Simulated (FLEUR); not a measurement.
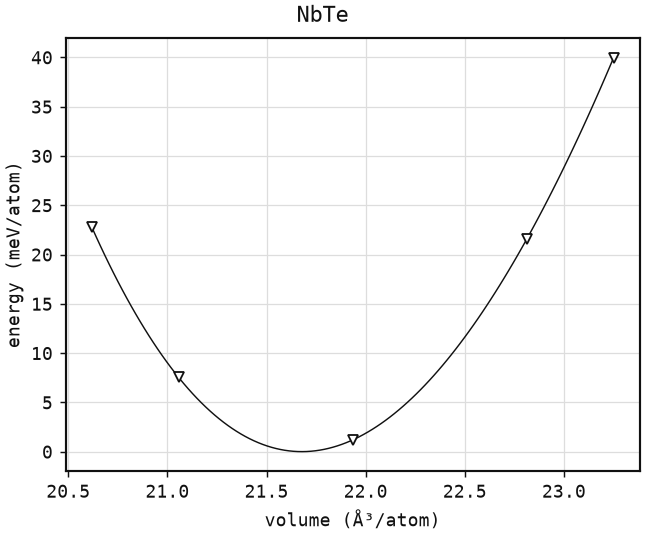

The picture above shows the energy against volume for NbTe, space group P-6m2 (No. 187).

Cell as given: a = 3.703 Å, b = 3.703 Å, c = 3.694 Å, α = 90.00°, β = 90.00°, γ = 120.00°; 2 atoms.

Method: all-electron LAPW DFT, no spin polarisation; energies at scaled volumes of the given cell, shape and fractions fixed, counted from the fit's minimum, third-order Birch-Murnaghan fit (FLEUR MaX-R8.1 (later development tree)). Level: r2SCAN.

```
         setting                          value
          k mesh                          8×8×7
     occupations                    Fermi–Dirac
  smearing width                        0.05 eV
      potentials                   all electron
program settings  basis FLAPW, kmax 4.32 1/bohr
```

### How stiff is the solid, and where is its volume at rest?

A third-order Birch–Murnaghan fit gives V0 = 21.68 Å³/atom, B0 = 128 GPa and B′ = 4.7.

Limits of the calculation: shape and atomic fractions are frozen while scaling, which makes layered, chain and framework solids too stiff.
